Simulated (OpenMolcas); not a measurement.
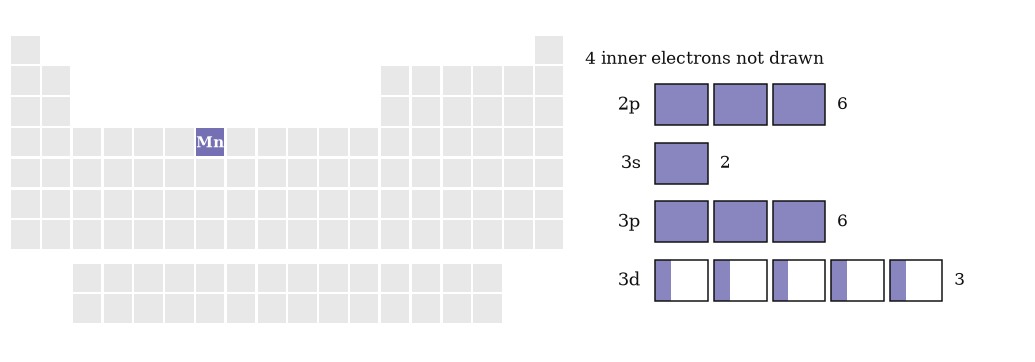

*Left, the place of manganese in the periodic table; right, the outer shells of the leading configuration of the lowest level: a box for each of the 2l + 1 orbitals, shaded by the share of the shell that is filled, with the electron count at the right.*

# Multiconfigurational calculation for Mn⁴⁺

Mn⁴⁺, among 6 point charges of −2.2 e at 1.89 Å, octahedron (Oh), whose field is part of the energies. Computed at this level: state-averaged SS-CASPT2, IPEA shift 0.25, imaginary shift 0.1 hartree, closed shells 3s 3p correlated, active space 3 electrons in the shell 3d, basis ANO-RCC-VDZP, DKH2 scalar Hamiltonian, spin-orbit coupling by RASSI with atomic mean-field integrals (OpenMolcas).

Input file:
```
&GATEWAY
Coord
1

Mn 0.0 0.0 0.0
Basis=ANO-RCC-VDZP
Group=XYZ
NoMove
AngMom=0.0 0.0 0.0
AMFI
XField
3 Angstrom 0
1.890000 0.000000 0.000000 -2.200000
0.000000 1.890000 0.000000 -2.200000
0.000000 0.000000 1.890000 -2.200000
&SEWARD
&RASSCF
FileOrb=start.orb
Symmetry=1
Spin=4
nActEl=3 0 0
Inactive=3 6
Ras2=5 0
CIRoot=10 10 1
SDav=10
CIMx=300
Iter=120 100
PrWF=0.3
OrbListing=Nothing
MaxOrb=0
>>> COPY $Project.JobIph JOB001
&RASSCF
FileOrb=start.orb
Symmetry=1
Spin=2
nActEl=3 0 0
Inactive=3 6
Ras2=5 0
CIRoot=40 40 1
SDav=40
CIMx=300
Iter=120 100
PrWF=0.3
OrbListing=Nothing
MaxOrb=0
>>> COPY $Project.JobIph JOB002
&RASSI
NrOfJobIphs=2 10 40
1 2 3 4 5 6 7 8 9 10
1 2 3 4 5 6 7 8 9 10 11 12 13 14 15 16 17 18 19 20 21 22 23 24 25 26 27
28 29 30 31 32 33 34 35 36 37 38 39 40
IphNames
JOB001
JOB002
EJob
SpinOrbit
DIPRint=1.0
SOCoupling=1000.0
Subsets=2
Property=9
'ANGMOM' 1 'ANGMOM' 2 'ANGMOM' 3 'MLTPL  1' 1 'MLTPL  1' 2 'MLTPL  1' 3
'AMFI' 1 'AMFI' 2 'AMFI' 3
SOProperty=3
'ANGMOM' 1 'ANGMOM' 2 'ANGMOM' 3
>>> COPY JOB001 $Project.JobIph
&CASPT2
Multistate=10 1 2 3 4 5 6 7 8 9 10
NoMult
Frozen=2 3
IPEA=0.25
Imaginary=0.1
MaxIter=60
WThr=0.0 0.3 0.05
PrWF=0.5
NoMix
>>> COPY JOB002 $Project.JobIph
&CASPT2
Multistate=40 1 2 3 4 5 6 7 8 9 10 11 12 13 14 15 16 17 18 19 20 21 22
23 24 25 26 27 28 29 30 31 32 33 34 35 36 37 38 39 40
NoMult
Frozen=2 3
IPEA=0.25
Imaginary=0.1
MaxIter=60
WThr=0.0 0.3 0.05
PrWF=0.5
NoMix
```

The file start.orb holds starting orbitals from an earlier step. A driver script formed the levels outside the program, from RASSI's spin-orbit matrix and the CASPT2 energies (for multi-state variants, the effective Hamiltonian), averaged over the components of each term or state. The log and the time are those of the CASPT2 step.

Command:
```bash
OMP_NUM_THREADS=1 MOLCAS_MEM=1689 MOLCAS_PROJECT=a pymolcas a.inp > a.log  # once for each step of the input, in one work folder
```

Output (extracts):
```
--- CASPT2 ---
Orbital specifications:
      -----------------------

      Symmetry species                           1   2
                                                ag  au
      Frozen orbitals                            2   3
      Inactive orbitals                          1   3
      Active orbitals                            5   0
      Secondary orbitals                         7  13
      Deleted orbitals                           0   0
      Number of basis functions                 15  19
Type of calculation                        SS-CASPT2
      Fock operator                              state-specific
      IPEA shift                                 0.25
      Real shift                                 0.00
      Imaginary shift                            0.10
      The input orbitals will be transformed to quasi-canonical
Reference energy:       -1168.3582918236
      E2 (Non-variational):      -0.2285869852
      Shift correction:          -0.0000536600
      E2 (Variational):          -0.2286406452
      Total energy:           -1168.5869324688
      Residual norm:              0.0000001495
      Reference weight:           0.96758
      Contributions to the CASPT2 correlation energy
      Active & Virtual Only:         -0.0119194785
      One Inactive Excited:          -0.0999215439
      Two Inactive Excited:          -0.1167459629
Reference energy:       -1168.3416769591
      E2 (Non-variational):      -0.2285564458
      Shift correction:          -0.0000535011
      E2 (Variational):          -0.2286099468
      Total energy:           -1168.5702869059
      Residual norm:              0.0000001993
      Reference weight:           0.96757
      Contributions to the CASPT2 correlation energy
      Active & Virtual Only:         -0.0116821470
      One Inactive Excited:          -0.0999824070
      Two Inactive Excited:          -0.1168918917
::    CASPT2 Root  1     Total energy:  -1168.58693247
::    CASPT2 Root  2     Total energy:  -1168.57028691
::    CASPT2 Root  3     Total energy:  -1168.57048086
::    CASPT2 Root  4     Total energy:  -1168.56981030
::    CASPT2 Root  5     Total energy:  -1168.55800153
::    CASPT2 Root  6     Total energy:  -1168.55875824
::    CASPT2 Root  7     Total energy:  -1168.55824481
::    CASPT2 Root  8     Total energy:  -1168.49013714
::    CASPT2 Root  9     Total energy:  -1168.49017609
::    CASPT2 Root 10     Total energy:  -1168.49072386
--- CASPT2 ---
Orbital specifications:
      -----------------------

      Symmetry species                           1   2
                                                ag  au
      Frozen orbitals                            2   3
      Inactive orbitals                          1   3
      Active orbitals                            5   0
      Secondary orbitals                         7  13
      Deleted orbitals                           0   0
      Number of basis functions                 15  19
Type of calculation                        SS-CASPT2
      Fock operator                              state-specific
      IPEA shift                                 0.25
      Real shift                                 0.00
      Imaginary shift                            0.10
      The input orbitals will be transformed to quasi-canonical
Reference energy:       -1168.2559133911
      E2 (Non-variational):      -0.2384778136
      Shift correction:          -0.0000634734
      E2 (Variational):          -0.2385412871
      Total energy:           -1168.4944546782
      Residual norm:              0.0000001090
      Reference weight:           0.96495
      Contributions to the CASPT2 correlation energy
      Active & Virtual Only:         -0.0142728872
      One Inactive Excited:          -0.1048828244
      Two Inactive Excited:          -0.1193221020
Reference energy:       -1168.2559133911
      E2 (Non-variational):      -0.2384115848
      Shift correction:          -0.0000634162
      E2 (Variational):          -0.2384750010
      Total energy:           -1168.4943883922
      Residual norm:              0.0000001081
      Reference weight:           0.96497
      Contributions to the CASPT2 correlation energy
      Active & Virtual Only:         -0.0142727757
      One Inactive Excited:          -0.1048173708
      Two Inactive Excited:          -0.1193214383
::    CASPT2 Root  1     Total energy:  -1168.49445468
::    CASPT2 Root  2     Total energy:  -1168.49438839
::    CASPT2 Root  3     Total energy:  -1168.49175930
::    CASPT2 Root  4     Total energy:  -1168.49181697
::    CASPT2 Root  5     Total energy:  -1168.49189789
::    CASPT2 Root  6     Total energy:  -1168.48937536
::    CASPT2 Root  7     Total energy:  -1168.48338642
::    CASPT2 Root  8     Total energy:  -1168.48351958
::    CASPT2 Root  9     Total energy:  -1168.48342864
::    CASPT2 Root 10     Total energy:  -1168.46253276
::    CASPT2 Root 11     Total energy:  -1168.46280801
::    CASPT2 Root 12     Total energy:  -1168.46281956
::    CASPT2 Root 13     Total energy:  -1168.46086796
::    CASPT2 Root 14     Total energy:  -1168.46109574
::    CASPT2 Root 15     Total energy:  -1168.46109027
::    CASPT2 Root 16     Total energy:  -1168.45454853
::    CASPT2 Root 17     Total energy:  -1168.45485912
::    CASPT2 Root 18     Total energy:  -1168.44781956
::    CASPT2 Root 19     Total energy:  -1168.44752313
::    CASPT2 Root 20     Total energy:  -1168.44809695
::    CASPT2 Root 21     Total energy:  -1168.44168346
::    CASPT2 Root 22     Total energy:  -1168.44160882
::    CASPT2 Root 23     Total energy:  -1168.44179372
::    CASPT2 Root 24     Total energy:  -1168.44330301
::    CASPT2 Root 25     Total energy:  -1168.44365886
::    CASPT2 Root 26     Total energy:  -1168.44437088
::    CASPT2 Root 27     Total energy:  -1168.42753828
::    CASPT2 Root 28     Total energy:  -1168.42750416
::    CASPT2 Root 29     Total energy:  -1168.38037421
::    CASPT2 Root 30     Total energy:  -1168.37772022
```

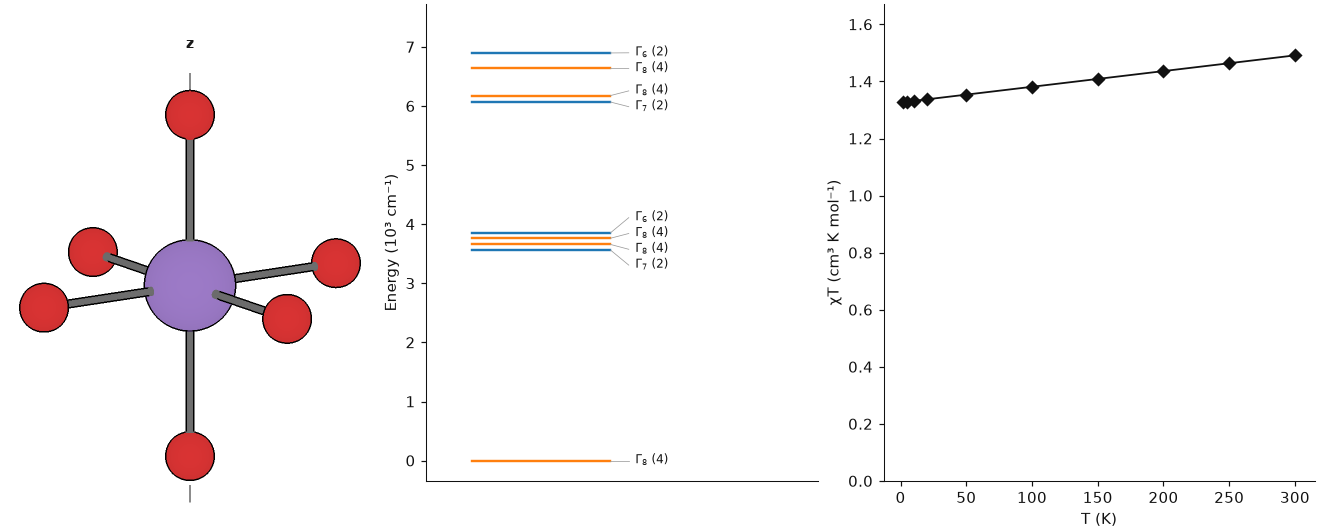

*Mn⁴⁺ (3d³) among 6 point charges of −2.2 e at 1.89 Å, arranged as: octahedron (Oh), with its levels and susceptibility. Labels give the representation in O, Td, D4 or D3 as the site allows (double group for half-integer spin) where it could be assigned and, in brackets, the degeneracy; spin-free states, where drawn, share the zero of the spin-orbit levels. Powder susceptibility by Van Vleck's formula.*

The ground level is Γ₈, 4-fold degenerate, 100 % from states of spin multiplicity 4. The next level lies at 3,570 cm⁻¹ (Γ₇). χT is 1.33 cm³ K mol⁻¹ at 2 K and 1.49 at 300 K, an effective moment of 3.45 μB.

Key numbers:

- outcome: converged; degenerate states are split by up to 234 cm⁻¹
- energy of the lowest spin-free term: −1168.58693 hartree
- energy of the lowest spin-orbit level: −1168.58740 hartree
- CASPT2 correlation energy: −0.2286 hartree
- largest spread among components of a term: 234.4 cm⁻¹
- lowest reference weight: 0.959
- hardware: 1 thread of Intel Xeon (Granite Rapids), 128 GiB of memory available, shared host
- wall time: 1.8 s

Notes:

The components of ²T2, which symmetry makes degenerate, are split by 234 cm⁻¹ in CASPT2, and those of 7 more by over 50 cm⁻¹. This is an artefact; the levels of such states rest on averages and are uncertain by about as much. To bear in mind: point charges lack covalency, field too small at true ligand charges.
